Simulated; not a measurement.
# V_Mg-V_O in MgO (Fm-3m): charge-transition levels and formation energies, part 2 of 2

Wanted: the transition levels of a complex in MgO (Fm-3m), from a cell of 54 host atoms with 1 Mg and 1 O taken out.

Place-levels on r2SCAN runs: charge-transition levels and formation energies with image-charge correction and potential alignment at the atomic sites.

So far. Step 3 (place-levels, r2SCAN): Under r2SCAN the gap is 5.68 eV, (+1/0) -0.01 (outside the gap) (with band filling), (0/−1) 3.03 eV.

### Step 5. Placing the levels, PBEsol

Level of this step: place-levels on PBEsol runs: charge-transition levels and formation energies with image-charge correction and potential alignment at the atomic sites.

PBEsol on the same structure is run to see how far the result rests on the functional, though not on the errors that semilocal functionals share; the sampling changes too, to one point at (¼, ¼, ¼), so differences hold both changes.

Input file qm1_M1.pbesol/input.yaml:

```yaml
crystal:
  checkpoint: "../qm1_M1.relax.run"
  host: checkpoint
total_charge: -1
basis:
  ecutwfc: 420
  xc_grid: 2
hamiltonian:
  xc: pbesol
kpoints:
  mp_grid: { grid: [1, 1, 1], shift: [0.25, 0.25, 0.25] }
magnetization:
  spin_polarized: true
  initial_magnetization: 1
  spin_locking: { lock_magnetization: hard }
scf:
  occupations: { method: fermi_dirac, width: 0.01 }
  max_iter: 80
output:
  forces: true
  eigenvalues: true
  charged_corrections:
    epsilon: 3.23
    static_epsilon: 10.09
    defect_position: [0.583333, 0.583333, 0.416667]
  eigenstates: { localisation: true }
  populations: true
  efg: {}
checkpoint:
  write: "../qm1_M1.pbesol.run"
  compress: false
  write_wavefunctions: false
  write_every: 100000
```

It took 25 s on 4 threads of Arm Neoverse V2, shared host; peak memory 1.7 GiB.

Input file levels.pbesol.yaml:

```yaml
host:
  run: host.pbesol.run
states: [qm1_M1.pbesol.run, q0.pbesol.run, q0_M2.pbesol.run, qp1_M1.pbesol.run]
geometry_from:
  qm1_M1.pbesol.run: qm1_M1.relax.run
  q0.pbesol.run: q0.relax.run
  q0_M2.pbesol.run: q0_M2.relax.run
  qp1_M1.pbesol.run: qp1_M1.relax.run
chemical_potentials:
  Mg:
    energy: -1912.053531
    dataset: "<sha256 of the dataset>"
  O:
    energy: -558.282649
    dataset: "<sha256 of the dataset>"
```

The run is started by

```console
$ dft place-levels levels.pbesol.yaml -- --threads 4 --pin off --max-ram 7536MiB
```

Numbers of over 12 decimals in the logs are rounded to 6 here.

The log of the run:

```text
[...]
(0/-1) 2.574 eV above the valence edge, 2.088 eV under the conduction edge
formation energy of charge +1: +9.420 eV with the Fermi level at the valence edge
formation energy of charge 0: +9.420 eV with the Fermi level at the valence edge
formation energy of charge -1: +11.994 eV with the Fermi level at the valence edge
  edges by pbesol, gap 4.662 eV; the host is sampled to repeats of 8.92 Å
[... the lines on each state left out ...]
```

Elapsed: 0.21 s, on 4 threads.

Under PBEsol the gap is 4.66 eV, (+1/0) 0.00 (with band filling), (0/−1) 2.57 eV.

### Step 6. Another choice

In this try the input is made faulty on purpose, to show what that does.

Another version of the file is tried.

levels.try0.yaml is levels.point.yaml with these lines changed:

```diff
-  Mg:
-    energy: -1926.408907
-    dataset: "<sha256 of the dataset>"
-  O:
-    energy: -565.983079
-    dataset: "<sha256 of the dataset>"
+  Mg: -1926.408907
+  O: -565.983079
```

The run is started by

```console
$ dft place-levels levels.try0.yaml -- --threads 4 --pin off --max-ram 7536MiB
```

The log of the run:

```text
Error: YAML parse error: error: line 10 column 3: chemical_potentials.O: expected a mapping of `energy` and `dataset` (the content sha256 that the runs behind the energy print of the element's pseudopotential file), got a number
  --> <input>:10:3
   |
 8 |   qp1_M1.point.run: qp1_M1.relax.run
 9 | chemical_potentials:
10 |   Mg: -1926.408907
   |   ^ chemical_potentials.O: expected a mapping of `energy` and `dataset` (the content sha256 that the runs behind the energy print of the element's pseudopotential file), got a number
11 |   O: -565.983079
12 | epsilon: 3.23
   |
```

It took 0.01 s on 4 threads of Arm Neoverse V2, shared host.

The change: chemical potentials as bare numbers.

The command refused this file.

### Step 7. The ladder

Levels between neighbouring charges, in eV above each run's own valence top:

|  | gap (eV) | (+1/0) | (0/−1) | CPU time a state at this stage (restarts are quicker than cold starts) |
| --- | --- | --- | --- | --- |
| r2SCAN, 2×2×2 shifted mesh | 5.68 | -0.01 | 3.03 | 9.6 min |
| PBEsol on r2SCAN structures, (¼, ¼, ¼) | 4.66 | 0.00 | 2.57 | 98 s |

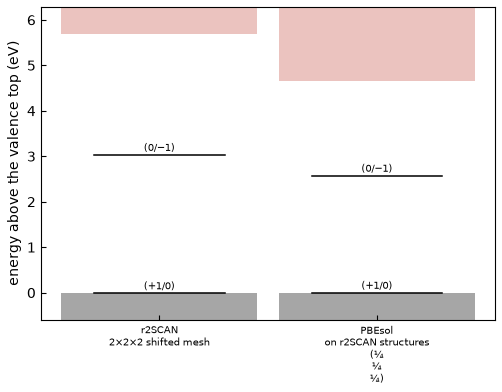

Levels between stable charges at each rung, each against its own band edges (shaded).

### Step 8. Results

| Quantity | Value |
| --- | --- |
| gap of the host | 5.68 eV (r2SCAN) |
| level (plus 1/0) | 0.01 eV below the valence top (-0.04 eV above the valence top without the band-filling term) |
| level (0/minus 1) | 3.03 eV above the valence top |
| lowest of the charges placed, just above the valence top (0.02 eV) | 0 |
| lowest of the charges placed, just below the conduction bottom (0.02 eV) | −1 |
| lowest formation energy at mid-gap of the charges run, Mg-rich | 4.21 eV |
| lowest formation energy at mid-gap of the charges run, O-rich | 4.21 eV |

What this shows: Of the charges placed (−1, 0 and +1), the lowest changes at 3.03 eV (0/−1) above the valence top, in a gap of 5.68 eV. Charges below −1 were not placed, so these runs say nothing of levels that involve them. States placed: +1 at 1 μB; 0 at 0 μB and 2 μB; −1 at 1 μB. Other spin states or structures, where not listed, weren't placed. The program finds carriers beyond a band edge of the host and adds a band-filling term at charge +1 (-0.03 eV); steps to such a charge show no bound level, and a defect level inside a band would be read the same way. Going from one point at (¼, ¼, ¼) to a 2×2×2 shifted mesh moves the levels that carry no band-filling term by up to 0.19 eV and formation energies against the elements by up to 0.28 eV; band-filling terms, which differ between samplings, are in these energies. The program doubts the alignment of potentials for at least one state, a sign that the cell is small. Keep in mind: the images are only 8.9 Å apart; r2SCAN makes the gap too small and tends to spread out bound carriers; where a gas molecule sets a chemical potential or the host's formation energy, its binding is uncorrected; force components of up to 0.19 eV/Å remain in a run at the final settings.

Calculation against experiment:

| quantity | measured | PBEsol | r2SCAN |
| --- | --- | --- | --- |
| band gap (least gap of the host) (eV) | 7.83 | 4.66 (-3.17 eV) | 5.68 (-2.15 eV) |

Measured values from arxiv:0908.1581 (2009).

Verdict: For the band gap, of the levels listed nearest comes r2SCAN (-2.15 eV, a clear miss) and farthest PBEsol (-3.17 eV, a clear miss). Local and semilocal functionals usually give gaps below the measured ones. Zero-point and thermal motion shift the measured gap.

[Logs are printed without paths, hosts, clocks, repeated set-up lines and the standing remarks that a program may print on its own settings, such as how far it seeks lower states.]

[Hosts, paths, dates, database ids (printed as entryN), source tags and the programs' standing remarks are cut or masked in the printed files.]

[Where a table of states has a column of steps, it counts the stored structures, which are thinned; the runs took as many ionic steps or more.]

[A defect's name tells the site on which it was built; relaxed atoms can leave that site.]

[For some hosts the program warned that the k-mesh of the response run may be too coarse for force constants and the static dielectric constant; such warnings are not shown here.]
